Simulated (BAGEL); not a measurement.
# C4H4O (SMILES c1ccoc1) at B3LYP/def2-SVP (density fitting with qzvpp-jkfit)

What is the energy change on altering one bond length of C4H4O at B3LYP/def2-SVP (density fitting with qzvpp-jkfit)? 

Program for the calculation: BAGEL 1.2.2.

2 further runs of the same task are left out: 2 set aside as unsound or not needed.

**Experimental background.**

NIST CCCBDB quotes, for the gas: dipole moment 0.66 D.

The runs below are set against these values where they give the same quantity.

## (1) Starting point

C4H4O: 9 atoms, total charge 0, spin state singlet. SMILES: `c1ccoc1`. The coordinates come from a PBE0-D4/def2-TZVP relaxation.

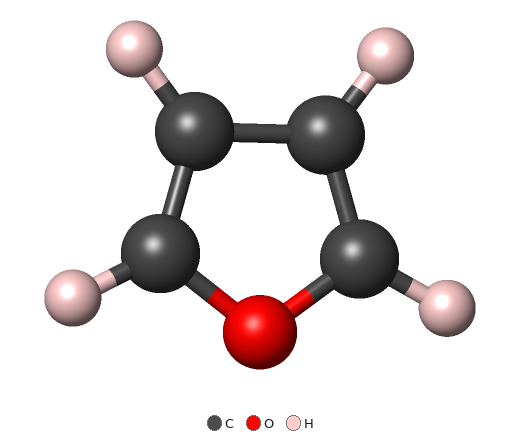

The structure, seen from a chosen angle (carbon dark grey, oxygen red, hydrogen pink).

## (2) A single-point energy at B3LYP/def2-SVP (density fitting with qzvpp-jkfit)

Input file calc.json:

```json
{ "bagel" : [

{
  "title" : "molecule",
  "basis" : "svp",
  "df_basis" : "qzvpp-jkfit",
  "angstrom" : "true",
  "geometry" : [
    { "atom" : "C", "xyz" : [       0.281100,       0.977400,      -0.084000 ] },
    { "atom" : "C", "xyz" : [       0.817600,      -0.248800,      -0.579600 ] },
    { "atom" : "C", "xyz" : [      -0.000500,      -1.224800,      -0.122600 ] },
    { "atom" : "O", "xyz" : [      -1.001000,      -0.697400,       0.616400 ] },
    { "atom" : "C", "xyz" : [      -0.817300,       0.641100,       0.630900 ] },
    { "atom" : "H", "xyz" : [       0.663600,       1.973100,      -0.240900 ] },
    { "atom" : "H", "xyz" : [       1.694300,      -0.382300,      -1.192800 ] },
    { "atom" : "H", "xyz" : [      -0.006600,      -2.296600,      -0.230700 ] },
    { "atom" : "H", "xyz" : [      -1.542600,       1.212000,       1.186300 ] }
  ]
},

{ "title" : "ks", "xc_func" : "b3lyp" },

{ "title" : "print", "file" : "orbitals.molden", "orbitals" : "true" }

]}
```

Launch:

```
$ BAGEL_NUM_THREADS=1 BAGEL calc.json > calc.out
```

Standard output:

```text
* using 1 threads per process

  ===============================================================
  ===============================================================

  *** Geometry ***

  { "atom" : "C", "xyz" : [      0.531202,      1.847018,     -0.158737 ] },
  { "atom" : "C", "xyz" : [      1.545040,     -0.470164,     -1.095285 ] },
  { "atom" : "C", "xyz" : [     -0.000945,     -2.314537,     -0.231680 ] },
  { "atom" : "O", "xyz" : [     -1.891616,     -1.317895,      1.164827 ] },
  { "atom" : "C", "xyz" : [     -1.544473,      1.211503,      1.192228 ] },
  { "atom" : "H", "xyz" : [      1.254022,      3.728619,     -0.455235 ] },
  { "atom" : "H", "xyz" : [      3.201763,     -0.722442,     -2.254065 ] },
  { "atom" : "H", "xyz" : [     -0.012472,     -4.339945,     -0.435960 ] },
  { "atom" : "H", "xyz" : [     -2.915092,      2.290348,      2.241782 ] },

  Number of auxiliary basis functions:      449

  Since a DF basis is specified, we compute 2- and 3-index integrals:
    o Being stored without compression. Storage requirement is 0.029 GB

  Number of basis functions:       90
  Number of electrons      :       36

    * METHOD: MOLECULE                             0.18

  *** Kohn-Sham DFT ***

    * Removing 18059 points whose weight is below 1.00e-10
    * Grid points: 116095

  === Nuclear Repulsion ===
   161.7916438937

       - DIIS with orbital gradients will be used.

  === KS iteration (b3lyp / svp) ===
      0       -196.08319963          0.16292755           0.34
      1       -182.92857752          0.17585732           0.32
      2       -179.58562116          0.25083784           0.32
      3       -214.73578039          0.13535433           0.32
      4       -228.40754000          0.05069865           0.32
      5       -228.56292965          0.04931264           0.32
      6       -229.80088086          0.01052004           0.33
      7       -229.85202424          0.00243126           0.33
      8       -229.85404382          0.00166615           0.32
      9       -229.85528440          0.00052844           0.33
     10       -229.85541092          0.00002580           0.32
     11       -229.85541116          0.00001393           0.32
     12       -229.85541125          0.00000472           0.33
     13       -229.85541126          0.00000081           0.32
     14       -229.85541126          0.00000099           0.33
     15       -229.85541126          0.00000008           0.33
     16       -229.85541126          0.00000005           0.33
     17       -229.85541126          0.00000001           0.33
    * SCF iteration converged.

    * Permanent dipole moment:
           (   -0.158637,    -0.108672,     0.097056) a.u.

    * METHOD: KS                                   6.47

    * METHOD: PRINT                                0.01

  ===============================================================
```

Wall time 6.9 s (1 thread of Arm Neoverse V2, shared host); peak memory 0.47 GiB.

## (3) The distorted shape at the same level

Input file dft.json:

```json
{ "bagel" : [

{
  "title" : "molecule",
  "basis" : "svp",
  "df_basis" : "qzvpp-jkfit",
  "angstrom" : "true",
  "geometry" : [
    { "atom" : "C", "xyz" : [       0.643772,       0.691933,      -0.361717 ] },
    { "atom" : "C", "xyz" : [       1.180272,      -0.534267,      -0.857317 ] },
    { "atom" : "C", "xyz" : [       0.362172,      -1.510267,      -0.400317 ] },
    { "atom" : "O", "xyz" : [      -0.638328,      -0.982867,       0.338683 ] },
    { "atom" : "C", "xyz" : [      -0.454628,       0.355633,       0.353183 ] },
    { "atom" : "H", "xyz" : [       1.026272,       1.687633,      -0.518617 ] },
    { "atom" : "H", "xyz" : [       2.056972,      -0.667767,      -1.470517 ] },
    { "atom" : "H", "xyz" : [       0.356072,      -2.582067,      -0.508417 ] },
    { "atom" : "H", "xyz" : [      -1.542600,       1.212000,       1.186300 ] }
  ]
},

{ "title" : "ks", "xc_func" : "b3lyp" },

{ "title" : "print", "file" : "orbitals.molden", "orbitals" : "true" }

]}
```

Launch:

```
$ BAGEL_NUM_THREADS=1 BAGEL dft.json > dft.out
```

Standard output:

```text
* using 1 threads per process

  ===============================================================
  ===============================================================

  *** Geometry ***

  { "atom" : "C", "xyz" : [      1.216553,      1.307564,     -0.683546 ] },
  { "atom" : "C", "xyz" : [      2.230391,     -1.009618,     -1.620094 ] },
  { "atom" : "C", "xyz" : [      0.684406,     -2.853991,     -0.756489 ] },
  { "atom" : "O", "xyz" : [     -1.206265,     -1.857349,      0.640018 ] },
  { "atom" : "C", "xyz" : [     -0.859122,      0.672049,      0.667419 ] },
  { "atom" : "H", "xyz" : [      1.939373,      3.189164,     -0.980044 ] },
  { "atom" : "H", "xyz" : [      3.887114,     -1.261897,     -2.778874 ] },
  { "atom" : "H", "xyz" : [      0.672879,     -4.879399,     -0.960769 ] },
  { "atom" : "H", "xyz" : [     -2.915092,      2.290348,      2.241782 ] },

  Number of auxiliary basis functions:      449

  Since a DF basis is specified, we compute 2- and 3-index integrals:
    o Being stored without compression. Storage requirement is 0.029 GB

  Number of basis functions:       90
  Number of electrons      :       36

    * METHOD: MOLECULE                             0.18

  *** Kohn-Sham DFT ***

    * Removing 17507 points whose weight is below 1.00e-10
    * Grid points: 116647

  === Nuclear Repulsion ===
   159.8547914405

       - DIIS with orbital gradients will be used.

  === KS iteration (b3lyp / svp) ===
      0       -196.18348712          0.16228082           0.34
      1       -182.29641187          0.17144668           0.33
      2       -179.09970004          0.24107213           0.33
      3       -214.88490975          0.13414115           0.32
      4       -228.27036491          0.05050925           0.32
      5       -228.11770424          0.05567197           0.32
      6       -229.70419105          0.01187606           0.33
      7       -229.75073770          0.00664961           0.32
      8       -229.76817070          0.00380130           0.32
      9       -229.77552861          0.00065972           0.32
     10       -229.77569847          0.00044739           0.32
     11       -229.77579459          0.00013609           0.32
     12       -229.77580334          0.00003941           0.32
     13       -229.77580379          0.00002355           0.32
     14       -229.77580409          0.00000457           0.32
     15       -229.77580410          0.00000302           0.32
     16       -229.77580411          0.00000130           0.32
     17       -229.77580411          0.00000067           0.32
     18       -229.77580411          0.00000011           0.32
     19       -229.77580411          0.00000005           0.32
     20       -229.77580411          0.00000004           0.32
     21       -229.77580411          0.00000001           0.32
    * SCF iteration converged.

    * Permanent dipole moment:
           (   -0.216493,    -0.053962,     0.142284) a.u.

    * METHOD: KS                                   7.73

    * METHOD: PRINT                                0.01

  ===============================================================
```

It took 8.1 s on 1 thread of Arm Neoverse V2, shared host; peak memory 0.47 GiB.

## (4) What came out

At B3LYP/def2-SVP (density fitting with qzvpp-jkfit):

| quantity | value |
| --- | --- |
| first shape: total energy | -229.85541 Eh |
| first shape: dipole moment | 0.55 D |
| first shape: HOMO energy | -6.40 eV |
| first shape: LUMO energy | 0.31 eV |
| first shape: HOMO–LUMO gap | 6.70 eV |
| distorted shape: total energy | -229.77580 Eh |
| distorted shape: dipole moment | 0.67 D |
| distorted shape: HOMO energy | -6.48 eV |
| distorted shape: LUMO energy | -0.79 eV |
| distorted shape: HOMO–LUMO gap | 5.69 eV |
| energy change with the C5–H9 bond stretched from 1.077 to 1.616 Å | 2.166 eV |

What this shows: With the C5–H9 bond stretched from 1.077 to 1.616 Å the energy rises by 2.17 eV (50 kcal/mol). The first shape isn't relaxed at this level, so the change isn't measured from a minimum. The measured dipole moment is 0.66 D (NIST CCCBDB); the computed value is 0.11 D (17 %) too low.
